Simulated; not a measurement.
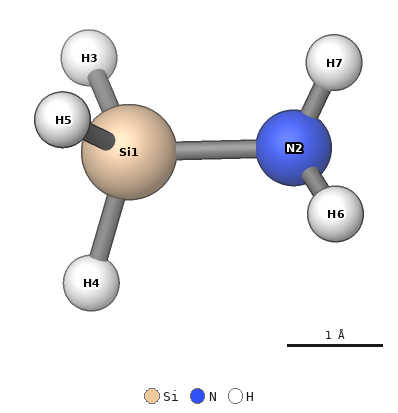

The structure as given in the input (ball-and-stick view, seen at a tilt; atoms are numbered from 1 in the order of the input). Bond lengths as drawn: H–N 1.01 Å, H–Si 1.48 to 1.50 Å and N–Si 1.74 Å.

Run report: SiNH5, single-point calculation

System: SiNH5.
Method: RKS wB97M-V/def2-TZVPPD.

The input adds 4 ghost centres (basis functions without nuclei or electrons, not drawn) at the places of a partner molecule, so the energy is that in the basis of the pair. The geometry: rigid move from PBE0-D4/def2-TZVP.

### What the program printed
```
Functional definition: wB97M-V
  name "wB97M-V"
  cite "Mardirossian & Head-Gordon, J. Chem. Phys. 144, 214110 (2016) doi:10.1063/1.4952647"
  cite "Becke, J. Chem. Phys. 107, 8554 (1997) doi:10.1063/1.475007"
  cite "Vydrov & Van Voorhis, J. Chem. Phys. 133, 244103 (2010) doi:10.1063/1.3521275"
  # Of w^i u^j: cxij and so on, Table III.
  parameter omega = 0.3/bohr
  parameter cx = 0.15
  parameter cx01 = 1.007
  parameter cx10 = 0.259
  parameter css00 = 0.443
  parameter css04 = -1.437
  parameter css10 = -4.535
  parameter css20 = -3.390
  parameter css43 = 4.278
  parameter cos00 = 1.000
  parameter cos10 = 1.358
  parameter cos20 = 2.924
  parameter cos21 = -8.812
  parameter cos60 = -1.390
  parameter cos61 = 9.142
  parameter b = 6.0
  parameter c = 0.01
  gx(w, u) = 1 - cx + cx01*u + cx10*w
  gss(w, u) = css00 + css04*u^4 + css10*w + css20*w^2 + css43*w^4*u^3
  gos(w, u) = cos00 + cos10*w + (cos20 + cos21*u)*w^2 + (cos60 + cos61*u)*w^6
  exchange = spin_sum(e_x_unif_sr(omega)*gx(b97_w, b97_u_x)) + cx*exact_x_sr(omega) + exact_x_lr(omega)
  correlation = spin_sum(e_c_pw_mod_same_spin*gss(b97_w, b97_u_same))
      + integral(e_c_pw_mod_opposite_spin*gos(b97_w_opposite, b97_u_opposite)) + vv10(b, c)
1226 factors; their error is unknown
388 factors; integrals over basis functions are off by at most 3.8e-5 eV
mean field evaluation 1: about -9445.0485 eV, gradient 4.7e1 eV
mean field evaluation 2: about -9444.7889 eV, gradient 4.7e1 eV
mean field evaluation 4: about -9449.0104 eV, gradient 3.1e-1 eV
mean field evaluation 8: about -9449.0198 eV, gradient 3.3e-1 eV
mean field -9449.01991414 eV, -347.2450770687 hartree, gradient 8.0e-5 eV, S^2 0.000000; 0 other end points of the search recorded, 0 dependent functions left out
reference -9449.01997057 eV, -347.2450791425 hartree; 13, 13 occupied and 268, 268 virtual orbitals, 1226 factors
Total energy: -9449.01997057 eV, -347.2450791425 hartree
```

This output came from the following input.

### The input
```yaml
crystal:
  periodic: [false, false, false]
  atoms:
    - {symbol: Si, position_ang: [-0.322277, 0.835134, 3.099739]}
    - {symbol: N, position_ang: [0.005547, -0.819591, 2.693219]}
    - {symbol: H, position_ang: [0.795977, 1.662403, 2.587374]}
    - {symbol: H, position_ang: [-1.616207, 1.208482, 2.480828]}
    - {symbol: H, position_ang: [-0.434941, 1.095689, 4.568228]}
    - {symbol: H, position_ang: [-0.720861, -1.491864, 2.892529]}
    - {symbol: H, position_ang: [0.894880, -1.196385, 2.987303]}
basis:
  gaussian:
    orbitals: "def2-TZVPPD.json"
    ghost_atoms:
      - {symbol: C, position_ang: [0.155749, -0.152671, -2.338711]}
      - {symbol: O, position_ang: [-0.107745, 0.974744, -2.031288]}
      - {symbol: H, position_ang: [0.280614, -0.942331, -1.574099]}
      - {symbol: H, position_ang: [0.284341, -0.447151, -3.400787]}
hamiltonian: {xc: {name: wB97M-V}}
```

Launch command:
```bash
dft run in.yaml --threads 4 --pin off --events-out ev --progress --plain --max-ram 9574MiB
```

### Results in brief

| quantity | value |
| --- | --- |
| outcome | converged |
| total energy | −9449.0200 eV |
| SCF solution under orbital rotations | stable |
| hardware | 4 threads of Arm Neoverse V1, 23 GiB of memory available, shared host |
| wall time | 6.5 s (CPU time 24 s) |
| peak memory | 0.65 GiB |
